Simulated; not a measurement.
**LiH (singlet): correlated methods under varied settings**

What do other methods, bases and active spaces give for LiH (singlet) at this geometry, and how long do they take?

Computed with an electronic-structure code, Gaussian basis. Level: the settings change from run to run.

### Step 1. What is computed

The geometry is an MP2(full)/6-31G* stationary point (not a proven minimum). Outer-core shells of the metal stay frozen.

2 atoms, charge 0, spin multiplicity 1.

Atoms are counted from 1 here; the program's logs count them from 0.

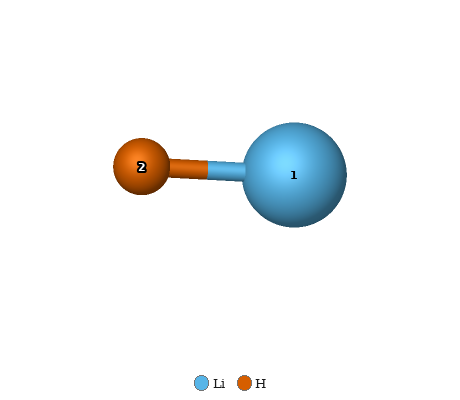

The geometry (lithium blue, hydrogen orange); atoms are numbered from 1 in the order of the file.

### Step 2. HF/6-31G

Contents of in.yaml:

```yaml
crystal:
  periodic: [false, false, false]
  atoms:
    - {symbol: Li, position_ang: [0.000000, 0.000000, 0.000000]}
    - {symbol: H, position_ang: [0.000000, 0.000000, 1.640000]}
basis:
  gaussian: {orbitals: 6-31G}
magnetization: {spin_polarized: true, initial_magnetization: 0}
hamiltonian: {xc: hf}
scf: {lower_state_search: full}
output: {forces: true, orbitals: {seedname: orbitals}}
```

On the command line:

```console
> dft run in.yaml --threads 1 --pin off --events-out ev --progress --plain --max-ram 2393MiB
```

Log:

```text
Functional definition: HF
  name "HF"
  cite "Fock, Z. Phys. 61, 126 (1930) doi:10.1007/BF01340294"
  parent pbe
  exchange = exact_x
  correlation = 0
158 factors; integrals over basis functions are off by at most 9.4e-5 eV
mean field evaluation 1: about -216.9317 eV, gradient 3.8e0 eV
mean field evaluation 2: about -216.9435 eV, gradient 3.8e0 eV
mean field evaluation 4: about -217.1333 eV, gradient 1.5e-1 eV
mean field evaluation 8: about -217.1336 eV, gradient 7.3e-6 eV
mean field -217.13359795 eV, -7.9795125464 hartree, gradient 1.3e-5 eV, S^2 0.000000; 0 other end points of the search recorded, 0 dependent functions left out
the calculation of the forces begins
reference -217.13359795 eV, -7.9795125464 hartree; 2, 2 occupied and 9, 9 virtual orbitals, 158 factors
Total energy: -217.13359795 eV, -7.9795125464 hartree
Atom 0 at     0.000000     0.000000     0.000000 Å, force     0.000000    -0.000000     0.002402 eV/Å
Atom 1 at     0.000000     0.000000     1.640000 Å, force    -0.000000     0.000000    -0.002402 eV/Å
Dipole moment:    -0.000000    -0.000000    -1.253312 e Å
```

Wall time 0.09 s (1 thread of Arm Neoverse V1, shared host).

From the report: ⟨S²⟩ of the determinant 0.000 (pure singlet: 0.00).

### Step 3. CCSDT on RHF/6-31G

Contents of in.yaml:

```yaml
crystal:
  periodic: [false, false, false]
  atoms:
    - {symbol: Li, position_ang: [0.000000, 0.000000, 0.000000]}
    - {symbol: H, position_ang: [0.000000, 0.000000, 1.640000]}
basis:
  gaussian: {orbitals: 6-31G}
magnetization: {spin_polarized: false}
correlation: {method: ccsdt, electrons: outside_noble_gas}
```

The command is unchanged.

Log, cut to the lines that bear on the results:

```text
Functional definition: HF
  name "HF"
  cite "Fock, Z. Phys. 61, 126 (1930) doi:10.1007/BF01340294"
  parent pbe
[...]
223 factors; integrals over basis functions are off by at most 2.6e-8 eV
[...]
mean field -217.13360216 eV, -7.9795127010 hartree, gradient 1.6e-6 eV, S^2 0.000000; 0 other end points of the search recorded, 0 dependent functions left out
1 core orbitals not correlated: weight in the atoms' cores, before any rotation towards them, 1.000 or more for the frozen orbitals, at most 0.000 for the correlated occupied ones
reference -217.13360216 eV, -7.9795127010 hartree; 1, 1 occupied and 9, 9 virtual orbitals, 223 factors
second order -0.33891264 eV of doubles, -0.00000000 eV of singles
cycle   1  -0.43815067 eV  change   -9.9e-2 eV  update   3.6e-2
[...]
cycle  11  -0.51750458 eV  change    4.5e-8 eV  update   4.3e-8
Total energy: -217.65110674 eV, -7.9985306434 hartree
```

It took 0.15 s on 1 thread of Arm Neoverse V1, shared host.

From the report: correlation -0.5175 eV; T1 0.033; largest double amplitude 0.06.

### Step 4. CASCI(2,5)/STO-3G

Contents of in.yaml:

```yaml
crystal:
  periodic: [false, false, false]
  atoms:
    - {symbol: Li, position_ang: [0.000000, 0.000000, 0.000000]}
    - {symbol: H, position_ang: [0.000000, 0.000000, 1.640000]}
basis:
  gaussian: {orbitals: STO-3G}
correlation: {active_space: {window: {electrons: 2, orbitals: 5}, fixed_orbitals: true}}
scf: {lower_state_search: light}
```

The command is unchanged.

Log:

```text
Functional definition: HF
  name "HF"
  cite "Fock, Z. Phys. 61, 126 (1930) doi:10.1007/BF01340294"
  parent pbe
  exchange = exact_x
  correlation = 0
69 factors; integrals over basis functions are off by at most 1.8e-3 eV
mean field evaluation 1: about -213.6074 eV, gradient 5.7e0 eV
mean field evaluation 2: about -213.6228 eV, gradient 5.8e0 eV
mean field evaluation 4: about -213.8854 eV, gradient 4.9e-1 eV
mean field evaluation 8: about -213.8901 eV, gradient 5.9e-4 eV
mean field -213.89008890 eV, -7.8603157871 hartree, gradient 5.3e-6 eV, S^2 0.000000; 0 other end points of the search recorded, 0 dependent functions left out
reference -213.89008890 eV, -7.8603157871 hartree; 2, 2 occupied and 4, 4 virtual orbitals, 69 factors
state -214.45919294 eV, -7.8812299747 hartree
Total energy: -214.45919294 eV, -7.8812299747 hartree
```

It took 0.06 s on 1 thread of Arm Neoverse V1, shared host.

From the report: 11 determinants; active occupations 1.95, 0.05, 0.00, 0.00, 0.00.

### Step 5. CCSD on RHF/pcseg-2

Contents of in.yaml:

```yaml
crystal:
  periodic: [false, false, false]
  atoms:
    - {symbol: Li, position_ang: [0.000000, 0.000000, 0.000000]}
    - {symbol: H, position_ang: [0.000000, 0.000000, 1.640000]}
basis:
  gaussian: {orbitals: pcseg-2}
magnetization: {spin_polarized: false}
correlation: {method: ccsd, electrons: outside_noble_gas, diis_vectors: 2}
accuracy: high
```

Launched as before.

Log, cut to the lines that bear on the results:

```text
Functional definition: HF
  name "HF"
  cite "Fock, Z. Phys. 61, 126 (1930) doi:10.1007/BF01340294"
  parent pbe
[...]
455 factors; integrals over basis functions are off by at most 2.8e-9 eV
[...]
mean field -217.28265273 eV, -7.9849902085 hartree, gradient 3.8e-8 eV, S^2 0.000000; 0 other end points of the search recorded, 0 dependent functions left out
1 core orbitals not correlated: weight in the atoms' cores, before any rotation towards them, 1.000 or more for the frozen orbitals, at most 0.000 for the correlated occupied ones
reference -217.28265273 eV, -7.9849902085 hartree; 1, 1 occupied and 27, 27 virtual orbitals, 455 factors
second order -0.69224801 eV of doubles, -0.00000000 eV of singles
cycle   1  -0.83536870 eV  change   -1.4e-1 eV  update   3.5e-2
[...]
cycle  29  -0.91253978 eV  change   5.5e-11 eV  update  1.5e-10
Total energy: -218.19519252 eV, -8.0185254270 hartree
```

It took 0.21 s on 1 thread of Arm Neoverse V1, shared host.

From the report: correlation -0.9125 eV; T1 0.013; largest double amplitude 0.06.

### Step 6. The runs in one table

Where basis and cores are those of an earlier FCI/6-31G run (-217.6511 eV), and the state is the same kind, the miss against it is given.

```tsv
level	correlated	functions	energy (eV)	from FCI (meV)	time
HF/6-31G		11	-217.1336	517.5	0.09 s
CCSDT on RHF/6-31G	outside noble gas	11	-217.6511	0.0	0.15 s
CASCI(2,5)/STO-3G		6	-214.4592		0.06 s
CCSD on RHF/pcseg-2	outside noble gas	29	-218.1952		0.21 s
```

### Step 7. What came out

| quantity | value |
| --- | --- |
| runs | 4 |
| quickest | CASCI(2,5)/STO-3G, 0.06 s |
| slowest | CCSD on RHF/pcseg-2, 0.21 s |
| nearest to FCI | CCSDT on RHF/6-31G (+0.0 meV) |

In words: Total energies in different bases or with other cores can't be set against each other. CCSD on RHF/pcseg-2 took 4 times as long as CASCI(2,5)/STO-3G. Among the comparable runs the misses span +0 to +518 meV.
